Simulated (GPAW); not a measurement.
**Optical response of Si2Mo**

Aim: the dielectric function of Si2Mo, and the optical constants that follow from it. The cell comes from an older database entry, whose edges can differ from later determinations, mostly by under a per cent.

Main program and level: GPAW 26.7.0; DFT, PBE, plane-wave PAW (GPAW data sets), scalar-relativistic, RPA, optical limit.

The database entry behind the starting cell is an old determination (1927), so it need not match the best structure at ambient conditions.

## 1. Set-up

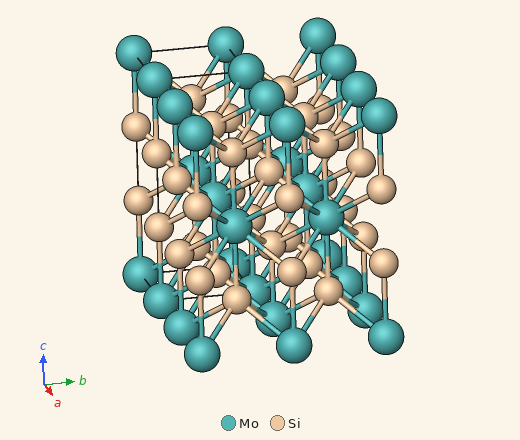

Start, viewed slightly off an axis; molybdenum teal, silicon light orange. 3×2×1 cells are drawn. This picture shows the conventional cell, with its axes. Some periodic images of atoms are drawn too.

Coordinates:

```
Mo Si
1.0
    -1.60000    1.60000    3.93050
     1.60000   -1.60000    3.93050
     1.60000    1.60000   -3.93050
Mo Si
1 2
Cartesian
  0.0000 0.0000 0.0000
  0.0000 0.0000 5.2433
  0.0000 0.0000 2.6177
```

## 2. Ground state

The self-consistent density comes first; it also tells whether there is a gap, which decides the occupations and the need for a Drude term.

This step: DFT, PBE, plane-wave PAW (GPAW data sets), scalar-relativistic, ground state (GPAW 26.7.0).

gs.py reads:

```python
from ase import Atoms
from ase.dft.bandgap import bandgap
from gpaw import GPAW, PW, FermiDirac

atoms = Atoms(['Mo', 'Si', 'Si'],
              cell=[[-1.600000000000, 1.600000000000, 3.930500000000],
                    [1.600000000000, -1.600000000000, 3.930500000000],
                    [1.600000000000, 1.600000000000, -3.930500000000]],
              scaled_positions=[[0.000000000000, 0.000000000000, 0.000000000000],
                                [0.667000000000, 0.667000000000, 0.000000000000],
                                [0.333000000000, 0.333000000000, 0.000000000000]],
              pbc=[True, True, True])
atoms.calc = GPAW(mode=PW(400), xc='PBE', kpts={'size': (10, 10, 10), 'gamma': True},
                  occupations=FermiDirac(0.05), maxiter=150, txt='gs.txt')
print('energy (eV)', atoms.get_potential_energy())
print('Fermi level (eV)', atoms.calc.get_fermi_level())
print('valence electrons', atoms.calc.get_number_of_electrons())
print('gap (eV)', bandgap(atoms.calc, output=None)[0])
print('direct gap (eV)', bandgap(atoms.calc, direct=True, output=None)[0])
atoms.calc.write('gs.gpw')
```

Started as:

```console
$ OMP_NUM_THREADS=1 python gs.py
```

Numbers of over 12 decimals in the logs are rounded to 6 here.

Log:

```text
__  _  _
 | _ |_)|_||  |
 |__||  | ||/\| - 26.7.0

Versions:
  Python: 3.12.14
  ASE:    3.29.0
  Numpy:  2.5.5
  Scipy:  1.18.1
  Libxc:  7.0.0

Input parameters:
  mode=PW(ecut=400.0),
  kpts=MonkhorstPack(size=(10, 10, 10), gamma=True),
  maxiter=150,
  occupations=Occupations(name='fermi-dirac', width=0.05, fixmagmom=False),
  xc=XC(name='PBE')

Diagonalizing LCAO Hamiltonian
Converting LCAO to pw mode

       Si

       Si

       Mo

Atoms  # Å, Bohr magnetons
|   | symbol |         x |         y |        z |    initial magnetic moments |
| 0 |     Mo |  0.000000 |  0.000000 | 0.000000 | ( 0.0000,  0.0000,  0.0000) |
| 1 |     Si | -0.000000 |  0.000000 | 5.243287 | ( 0.0000,  0.0000,  0.0000) |
| 2 |     Si |  0.000000 | -0.000000 | 2.617713 | ( 0.0000,  0.0000,  0.0000) |

Unit cell  # Å
| periodic |         x |         y |         z |  lengths |     angles |
|      yes | -1.600000 |  1.600000 |  3.930500 | 4.535287 | 138.683989 |
|      yes |  1.600000 | -1.600000 |  3.930500 | 4.535287 | 138.683989 |
|      yes |  1.600000 |  1.600000 | -3.930500 | 4.535287 |  59.857036 |

Number of symmetries: 16
Symmetry operations  # r_c * U_cc + t_c -> r_c
|    | kind |            matrix            |
|  0 |  σ   |  1, 1, 1,  0, 0,-1,  0,-1, 0 |
|  1 |  C4  |  1, 1, 1,  0, 0,-1, -1, 0, 0 |
|  2 |  E   |  1, 0, 0,  0, 1, 0,  0, 0, 1 |
|  3 |  σ   |  1, 0, 0,  0, 1, 0, -1,-1,-1 |
|  4 |  σ   |  0, 1, 0,  1, 0, 0,  0, 0, 1 |
|  5 |  C2  |  0, 1, 0,  1, 0, 0, -1,-1,-1 |
|  6 |  C2  |  0, 0, 1, -1,-1,-1,  1, 0, 0 |
|  7 |  S4  |  0, 0, 1, -1,-1,-1,  0, 1, 0 |
|  8 |  C4  |  0, 0,-1,  1, 1, 1,  0,-1, 0 |
|  9 |  σ   |  0, 0,-1,  1, 1, 1, -1, 0, 0 |
| 10 |  σ   |  0,-1, 0, -1, 0, 0,  1, 1, 1 |
| 11 |  C2  |  0,-1, 0, -1, 0, 0,  0, 0,-1 |
| 12 |  C2  | -1, 0, 0,  0,-1, 0,  1, 1, 1 |
| 13 |  i   | -1, 0, 0,  0,-1, 0,  0, 0,-1 |
| 14 |  S4  | -1,-1,-1,  0, 0, 1,  1, 0, 0 |
| 15 |  C2  | -1,-1,-1,  0, 0, 1,  0, 1, 0 |

BZ-sampling:
  Number of BZ points: 1000
  Number of IBZ points: 102

  Monkhorst-Pack size: [10, 10, 10]
  Monkhorst-Pack shift: [0.05, 0.05, 0.05]

K-points  # in reciprocal-cell coordinates
|     |                                coordinates |     weight |
|   0 | (  0.00000000,   0.00000000,   0.00000000) | 0.00100000 |
|   1 | (  0.10000000,  -0.10000000,   0.00000000) | 0.00400000 |
|   2 | (  0.10000000,  -0.10000000,   0.10000000) | 0.00400000 |
|   3 | (  0.10000000,   0.00000000,   0.00000000) | 0.00800000 |
|   4 | (  0.10000000,   0.10000000,  -0.10000000) | 0.00200000 |
|   5 | (  0.20000000,  -0.20000000,   0.00000000) | 0.00400000 |
|   6 | (  0.20000000,  -0.20000000,   0.10000000) | 0.00800000 |
|   7 | (  0.20000000,  -0.20000000,   0.20000000) | 0.00400000 |
|   8 | (  0.20000000,  -0.10000000,   0.00000000) | 0.01600000 |
|   9 | (  0.20000000,  -0.10000000,   0.10000000) | 0.00800000 |
| ... |                                            |            |
| 101 | (  0.50000000,   0.50000000,   0.50000000) | 0.00100000 |

Plane wave coefficients: 761
Cutoff: 400.0 eV

Spin-components: 1 (collinear spins)
Bands:           18
Projectors:      16
Spin-degeneracy: 2
Datatype:        complex128

Parallelization:
  kpt:    1
  domain: 1
  band:   1

Density:
  Valence electrons: 22.0
  Components: 1
  Grid points: [21 21 21]
  Charge: 0.0  # |e|

Potential:
  Grid points: [21 21 21]

species:
  Mo:
    name:    Molybdenum
    id:
    Z:       42.0
    valence: 14
    core:    28
    charge:  0.0  # [|e|]
    compensation charges:
      type: gauss
      rc: 0.38  # [Å]
      lmax: 2
    cutoffs:
      filter: 2.16  # [Å]
      core: 1.42  # [Å]
    projectors
    | kind |    occ | energy [eV] | rcut [Å] |
    |   4s |  2.000 |     -64.307 |    1.238 |
    |   5s |  1.000 |      -4.084 |    1.238 |
    |   4p |  6.000 |     -38.491 |    1.296 |
    |   5p |  0.000 |      -1.044 |    1.296 |
    |   4d |  5.000 |      -3.754 |    1.296 |
    |    d |        |      23.458 |    1.296 |

    Using partial waves for Mo as LCAO basis

  Si:
    name:    Silicon
    id:
    Z:       14.0
    valence: 4
    core:    10
    charge:  0.0  # [|e|]
    compensation charges:
      type: gauss
      rc: 0.33  # [Å]
      lmax: 2
    cutoffs:
      filter: 1.86  # [Å]
      core: 2.06  # [Å]
    projectors
    | kind |    occ | energy [eV] | rcut [Å] |
    |   3s |  2.000 |     -10.812 |    1.058 |
    |   3p |  2.000 |      -4.081 |    1.058 |
    |    s |        |      16.399 |    1.058 |
    |    p |        |      23.130 |    1.058 |
    |    d |        |       0.000 |    1.058 |

    Using partial waves for Si as LCAO basis

Reference energy: -125906.761132  # eV

eigensolver:
  PPCG
  Converge bands: occupied
  niter=2

density mixing:
  MSR1-Mixer
  Pratt-step length: 0.05
  Maximum mixing coefficient: 0.75
  Old densities: 10
  SVD Regularization: 0.005
  Good broyden scale: 1.0
  Trust region scale: 1.0
  Backstep threshold: 4.0
  History deletion threshold: 6.0
  Fourier metric: weight=20.0, sigma=0.015

occupation numbers:
  Fermi-Dirac:
    width: 0.0500  # eV

poisson solver:
  ecut: 3200.0  # eV

xc functional:
  name: PBE with 2 nearest neighbor stencil

convergence criteria:
- Maximum [total energy] change in last 3 cyles: 0.0005 eV / valence electron
- Maximum integral of absolute [dens]ity change: 0.0001 electrons / valence electron
- Maximum integral of absolute [eigenst]ate change: 4e-08 eV^2 / valence electron
maximum number of iterations: 150

SCF iterations
|iter     |      energy | eigst |  dens |
|iter:   1||  -24.581059 | +0.51 |       |
|iter:   2||  -24.221803 | -1.56 | -0.98 |
|iter:   3||  -23.494514 | -0.98 | -1.04 |
|iter:   4||  -23.484998 | -2.54 | -1.51 |
|iter:   5||  -23.484170c| -2.79 | -1.75 |
|iter:   6||  -23.484290c| -3.95 | -2.37 |
|iter:   7||  -23.484350c| -5.46 | -3.04 |
|iter:   8||  -23.484349c| -6.93 | -3.96 |
|iter:   9||  -23.484349c| -8.34c| -4.50c|

Converged in 9 steps
SCF loop duration: 39.830 s (4.426 s/step)
Energy contributions relative to reference atoms: (reference = -125906.761132)

Energy contributions:
  Kinetic:           1.196713
  Coulomb:          -1.790076
  Zero:             -0.273118
  External:          0.000000
  Xc:              -22.616220
  Entropy:          -0.003295
  Spinorbit:         0.000000
  ----------------------------
  Free energy:     -23.485997
  Extrapolated:    -23.484349

dipole moment: (-12.902702, -12.902702, 2.405329)  # |e|*Ang

Fermi level: 12.099
Eigenvalues  # (at kpt = [0.000, 0.000, 0.000])
| band index |      eig [eV] | occ [0-2] |
|          0 |       -48.666 |     2.000 |
|        ... |               |           |
|          2 |       -22.765 |     2.000 |
|          3 |       -22.765 |     2.000 |
|          4 |        -1.334 |     2.000 |
|          5 |         5.815 |     2.000 |
|          6 |         8.644 |     2.000 |
|          7 |         9.133 |     2.000 |
|          8 |         9.482 |     2.000 |
|          9 |         9.482 |     2.000 |
|         10 |        12.538 |     0.000 |
|         11 |        15.204 |     0.000 |
|         12 |        15.761 |     0.000 |
|         13 |        15.761 |     0.000 |
|         14 |        16.152 |     0.000 |
|         15 |        17.115 |     0.000 |
|         16 |        17.115 |     0.000 |
|         17 |        22.694 |     0.000 |

No gap
No difference between direct/indirect transitions

--- standard output ---
energy (eV) -23.484349
Fermi level (eV) 12.098646
valence electrons 22.0
gap (eV) 0.0
direct gap (eV) 0.0
```

Run time: 44 s. Hardware: 1 thread of Arm Neoverse V1, shared host; peak memory 0.17 GiB.

Numbers from this step:

- energy: -23.48 eV
- Fermi energy: 12.10 eV
- electrons: 22

There are states at the Fermi level within the smearing, so the occupations stay smeared and the carriers get a Drude term.

## 3. Coarser mesh, 12×12×12

A change of the response mesh tests the sum over the zone.

This step: DFT, PBE, plane-wave PAW (GPAW data sets), scalar-relativistic, bands at fixed density (GPAW 26.7.0).

nscf.py reads:

```python
from ase.dft.bandgap import bandgap
from gpaw import GPAW, FermiDirac

calc = GPAW('gs.gpw').fixed_density(kpts={'size': (12, 12, 12), 'gamma': True}, nbands=39, convergence={'bands': 33},
                                    occupations=FermiDirac(0.05), txt='nscf.txt')
print('gap (eV)', bandgap(calc, output=None)[0])
print('direct gap (eV)', bandgap(calc, direct=True, output=None)[0])
print('top band over the Fermi level (eV)', min(calc.get_eigenvalues(kpt=k)[32] for k in range(len(calc.get_ibz_k_points()))) - calc.get_fermi_level())
calc.write('full.gpw', mode='all')
```

Started as:

```console
$ OMP_NUM_THREADS=1 python nscf.py
```

Log:

```text
Diagonalizing LCAO Hamiltonian
Converting LCAO to pw mode
convergence criteria:
- Maximum integral of absolute [eigenst]ate change: 4e-08 eV^2 / valence electron
maximum number of iterations: 150

SCF iterations
|iter     |      energy | eigst |  dens |
|iter:   1||             | +3.04 |       |
|iter:   2||             | +1.44 |       |
|iter:   3||             | +0.53 |       |
|iter:   4||             | -0.28 |       |
|iter:   5||             | -0.89 |       |
|iter:   6||             | -1.53 |       |
|iter:   7||             | -2.08 |       |
|iter:   8||             | -2.64 |       |
|iter:   9||             | -3.19 |       |
|iter:  10||             | -3.75 |       |
|iter:  11||             | -4.29 |       |
|iter:  12||             | -4.80 |       |
|iter:  13||             | -5.32 |       |
|iter:  14||             | -5.82 |       |
|iter:  15||             | -6.34 |       |
|iter:  16||             | -6.84 |       |
|iter:  17||             | -7.34 |       |
|iter:  18||             | -7.73c|       |
SCF steps: 18
  __  _  _
 | _ |_)|_||  |
 |__||  | ||/\| - 26.7.0

Versions:
  Python: 3.12.14
  ASE:    3.29.0
  Numpy:  2.5.5
  Scipy:  1.18.1
  Libxc:  7.0.0

Input parameters:
  mode=PW(ecut=400.0),
  convergence={'bands': 33},
  gpts=array([21, 21, 21]),
  kpts=MonkhorstPack(size=(12, 12, 12), gamma=True),
  maxiter=150,
  nbands=39,
  occupations=Occupations(name='fermi-dirac', width=0.05, fixmagmom=False),
  parallel={},
  xc=XC(name='PBE')

--- standard output ---
gap (eV) 0.0
direct gap (eV) 0.0
top band over the Fermi level (eV) 25.254403
```

The job ended after 3.7 min (1 thread; peak memory 0.25 GiB).

## 4. Dielectric function on the coarser mesh, 12×12×12

Transitions between filled and empty bands, summed over the zone, give the optical response, so mesh, band count and broadening shape it.

This step: DFT, PBE, plane-wave PAW (GPAW data sets), scalar-relativistic, RPA, optical limit (GPAW 26.7.0).

df.py reads:

```python
from gpaw.response.df import DielectricFunction

df = DielectricFunction('full.gpw', frequencies={'type': 'nonlinear', 'domega0': 0.03, 'omega2': 8},
                        ecut=80,
                        eta=0.1,
                        nbands=33,
                        rate=0.03,
                        txt='df.txt')
for direction in ['x']:
    df.get_dielectric_function(xc='RPA', direction=direction, filename=f'df_{direction}.csv')
```

Started as:

```console
$ OMP_NUM_THREADS=1 python df.py
```

Log:

```text
Using integrator: PointIntegrator
NonLinearFrequencyDescriptor(from 0.000 to 91.912 eV, 533 points)
Nonperiodic BCs:  [False False False]
Using integrator: PointIntegrator
NonLinearFrequencyDescriptor(from 0.000 to 91.912 eV, 533 points)
Nonperiodic BCs:  [False False False]
Using integrator: PointIntegrator

Calculating chi0 body with:
    Ground state adapter containing:
    Number of spins: 1
    Number of kpoints: 1728
    Number of irreducible kpoints: 163
    Number of completely occupied states: 8
    Number of partially occupied states: 13

    Linear response parametrization:
    q_c: [0.0, 0.0, 0.0]
    Number of frequency points: 533
    Planewave cutoff: 80.0
    Number of bands: 33
    Number of planewaves: 77
    Broadening (eta): 0.1

Integrating chi0 body.

Symmetries of q_c:
    Direct symmetries (Uq -> q): 16
    Indirect symmetries (TUq -> q): 0
In total 16 allowed symmetries.

163 groups of equivalent kpoints. 90.567130% reduction.

Integral kind: spectral function

Calculating chi0 optical extensions with:
    Ground state adapter containing:
    Number of spins: 1
    Number of kpoints: 1728
    Number of irreducible kpoints: 163
    Number of completely occupied states: 8
    Number of partially occupied states: 13

    Linear response parametrization:
    Number of frequency points: 533
    Planewave cutoff: 80.0
    Number of bands: 33
    Number of planewaves: 77
    Broadening (eta): 0.1
Integrating chi0 head and wings.

Symmetries of q_c:
    Direct symmetries (Uq -> q): 16
    Indirect symmetries (TUq -> q): 0
In total 16 allowed symmetries.

163 groups of equivalent kpoints. 90.567130% reduction.

Integral kind: spectral function wings

Calculating drude chi0 with:
    Number of frequency points:533
    Plasma frequency decay rate: 0.03 eV

    Ground state adapter containing:
    Number of spins: 1
    Number of kpoints: 1728
    Number of irreducible kpoints: 163
    Number of completely occupied states: 8
    Number of partially occupied states: 13

Symmetries of q_c:
    Direct symmetries (Uq -> q): 16
    Indirect symmetries (TUq -> q): 0
In total 16 allowed symmetries.

163 groups of equivalent kpoints. 90.567130% reduction.

Integral kind: intraband
Plasma frequency:
[[1.98-0.j 0.  +0.j 0.  +0.j]
 [0.  +0.j 1.98-0.j 0.  -0.j]
 [0.  +0.j 0.  +0.j 2.34+0.j]]
```

It took 37 s on 1 thread; peak memory 0.37 GiB.

Numbers from this step:

* centre of weight of the strongest loss peak in the window: 21.16 eV

Some rows of df_x.csv (energy; Re and Im without local fields; Re and Im with them):

```text
0.000000, 4370.640454, -0.000000, 4369.910901, -0.000000
0.555532, 7.081473, 5.709152, 6.382392, 5.629478
1.143969, 17.647963, 6.007076, 16.830263, 5.915495
1.768324, 20.951508, 4.859430, 19.857694, 4.699630
2.431988, 22.672029, 13.044110, 21.638408, 11.898125
3.138794, 20.143384, 15.304991, 19.588948, 14.174781
3.893091, 14.869570, 33.131168, 15.497659, 30.678502
4.699832, 1.581674, 21.610635, 2.741536, 20.924181
5.564682, -0.744058, 24.186219, 0.387313, 24.017676
6.494155, -11.607488, 13.802827, -11.254785, 14.469600
7.495775, -9.508554, 7.081413, -9.608143, 7.492849
8.578281, -6.450228, 4.234959, -6.611698, 4.306017
9.751884, -5.196993, 2.550792, -5.208155, 2.601333
11.028587, -3.282556, 1.447469, -3.305183, 1.445723
12.422601, -2.508628, 1.028971, -2.517455, 1.019872
13.950874, -1.680157, 0.635190, -1.684222, 0.634207
15.633783, -1.098925, 0.344617, -1.098024, 0.351252
17.496047, -0.581623, 0.191663, -0.604874, 0.202208
19.567954, -0.161365, 0.140287, -0.198949, 0.135562
21.887015, 0.111754, 0.139474, 0.076904, 0.117492
24.500258, 0.319029, 0.098837, 0.277514, 0.078108
```

The Im ε, E ∥ x has structure finer than the step of the table below, so its rows give means over 1 eV, whole bins alone (the curve runs from 0.305 to 25.0 eV). Peaks (eV: height): 4.0: 31.6, 5.7: 25.4.

Sum at mesh points, not converged in k. The Im ε, E ∥ x by photon energy; means over each step:

```tsv
photon energy (eV)	Im ε, E ∥ x
1	4.15
2	6.71
3	14.0
4	25.2
5	21.4
6	21.2
7	11.2
8	5.88
9	3.87
10	2.28
11	1.53
12	1.29
13	0.851
14	0.654
15	0.448
16	0.307
17	0.235
18	0.169
19	0.162
20	0.134
21	0.120
22	0.120
23	0.106
24	0.0871
```

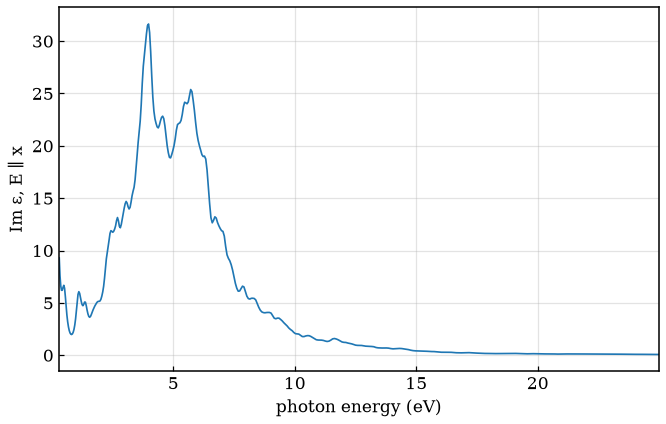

Im ε, E ∥ x against photon energy.

Values under 1 per cm are given as 1; sum at mesh points, not converged in k. The absorption coefficient, E ∥ x by photon energy:

```tsv
photon energy (eV)	absorption coefficient, E ∥ x (1/cm)
2.5	3.1e5
5.0	1.4e6
7.5	2.5e6
10.0	2.3e6
12.5	2.0e6
15.0	1.8e6
17.5	1.4e6
20.0	8.4e5
22.5	3.4e5
```

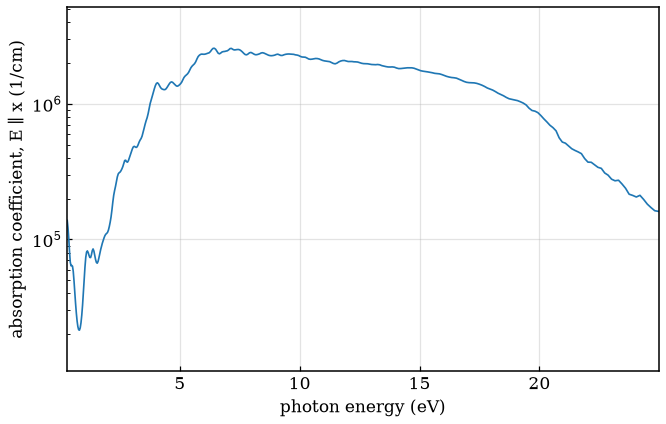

Absorption coefficient, E ∥ x against photon energy.

Sum at mesh points, not converged in k. Table of reflectivity at normal incidence, E ∥ x by photon energy; read off at these points:

```tsv
photon energy (eV)	reflectivity at normal incidence, E ∥ x (%)
2	42.3
4	57.2
6	61.8
8	68.5
10	73.4
12	69.1
14	70.6
16	75.1
18	72.5
20	57.4
22	24.8
24	11.1
```

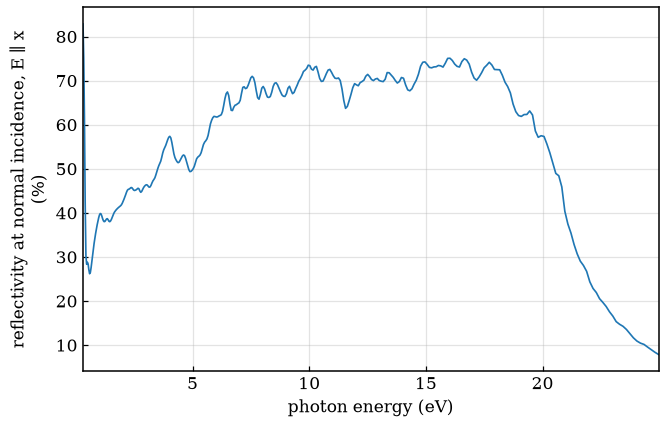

Reflectivity at normal incidence, E ∥ x against photon energy.

The loss function −Im 1/ε at q → 0, E ∥ x has structure finer than the step of the table below, so its rows give means over 2 eV, whole bins alone (the curve runs from 0.305 to 25.0 eV). Peaks (eV: height): 21.0: 8.53.

Sum at mesh points, not converged in k. Table of loss function −Im 1/ε at q → 0, E ∥ x by energy loss; means over each step:

```tsv
energy loss (eV)	loss function −Im 1/ε at q → 0, E ∥ x
2	0.0158
4	0.0333
6	0.0447
8	0.0644
10	0.0878
12	0.141
14	0.199
16	0.300
18	0.803
20	4.20
22	5.44
```

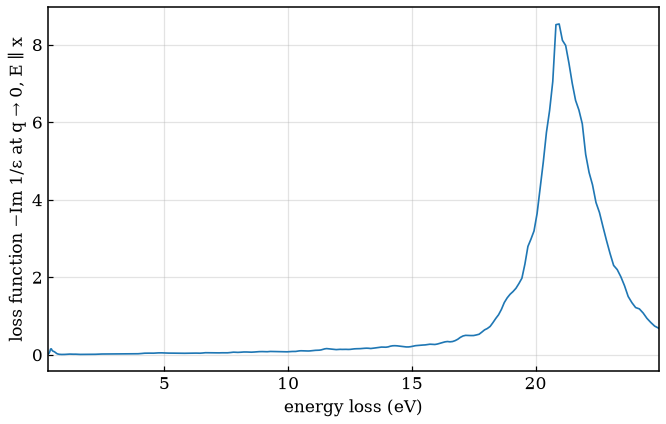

Loss function −Im 1/ε at q → 0, E ∥ x, plotted against energy loss.

The Im ε, E ∥ x has structure finer than the step of the table below, so its rows give means over 1 eV, whole bins alone (the curve runs from 0.305 to 25.0 eV). Peaks (eV: height): without local fields 3.9: 33.8, 5.7: 25.5; with local fields 4.0: 31.6, 5.7: 25.4.

Sum at mesh points, not converged in k. Im ε, E ∥ x against photon energy; means over each step:

```tsv
photon energy (eV)	without local fields	with local fields
1	4.20	4.15
2	7.21	6.71
3	15.2	14.0
4	26.9	25.2
5	22.0	21.4
6	20.9	21.2
7	10.7	11.2
8	5.70	5.88
9	3.88	3.87
10	2.25	2.28
11	1.53	1.53
12	1.30	1.29
13	0.858	0.851
14	0.659	0.654
15	0.450	0.448
16	0.300	0.307
17	0.228	0.235
18	0.165	0.169
19	0.166	0.162
20	0.144	0.134
21	0.137	0.120
22	0.139	0.120
23	0.123	0.106
24	0.102	0.0871
```

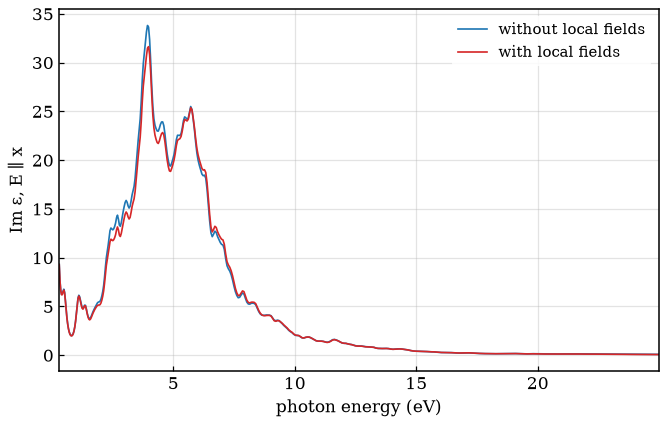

Im ε, E ∥ x against photon energy.

At chosen wavelengths:

```tsv
wavelength (nm)	n	k	R (%)	1/α
1550	3.76	0.265	33.8	465 nm
800	4.27	0.427	38.9	149 nm
633	4.60	0.561	41.9	90 nm
532	4.91	1.072	45.6	39 nm
405	4.73	1.553	46.3	21 nm
365	4.98	1.633	48.1	18 nm
193	2.10	3.950	66.7	3.9 nm
```

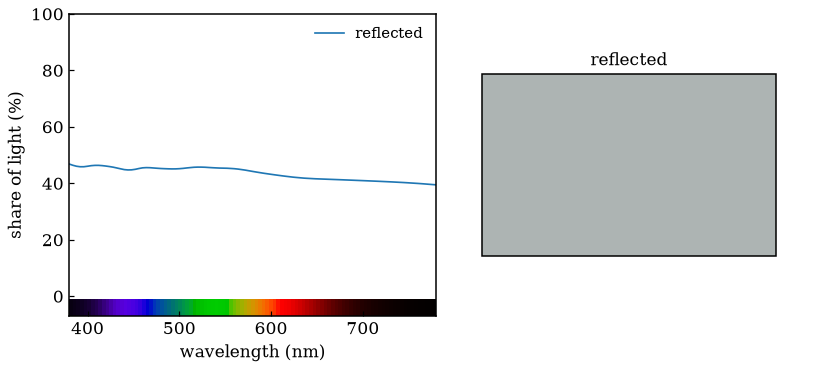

Light reflected across the visible range, with the colour that it makes of daylight (sRGB).

A polished face would reflect 45 % of daylight and look light grey (CIE x = 0.307, y = 0.329 under D65).

## 5. Outcome

```yaml
centre_of_weight_of_the_strongest_loss_peak_in_the_window_first_axis: 21.2 eV
```

**Reading.** At this level (PBE, RPA) Si2Mo is a metal. The mesh is too coarse to trust the carriers' weight, the reflectivity or the colour to better than tens of per cent. A polished face would reflect 45 % of daylight and look light grey (CIE x = 0.307, y = 0.329 under D65). The carriers' damping of 0.03 eV is typed, not computed; it shapes the response at the lowest energies. The curves end at 25 eV, about where the summed bands run out. In this version of GPAW the matrix elements of the optical limit are incomplete, which can lower ε − 1 by up to a tenth where first-row anions or d states rule, and shift it by more in d metals. GPAW's carrier term has the form −ωp²/(ω + i·rate)², which damps like twice the rate and fails at low energy, so the curves leave the lowest energies out. The sum runs over mesh points 0.23 Å⁻¹ apart with no interpolation, so peaks are partly noise of the mesh, and the Drude plasma energy, a sum over the Fermi surface, isn't converged. Besides steps told in other documents, this task had 1 step that ran out of time; those not told in a step above aren't shown.

[Machine, clock and banner lines and Python warnings are left out of the logs.]

[Logs are printed without paths, hosts, clocks, repeated set-up lines and the standing remarks that a program may print on its own settings, such as how far it seeks lower states.]

[Hosts, paths, dates, database ids (printed as entryN), source tags and the programs' standing remarks are cut or masked in the printed files.]
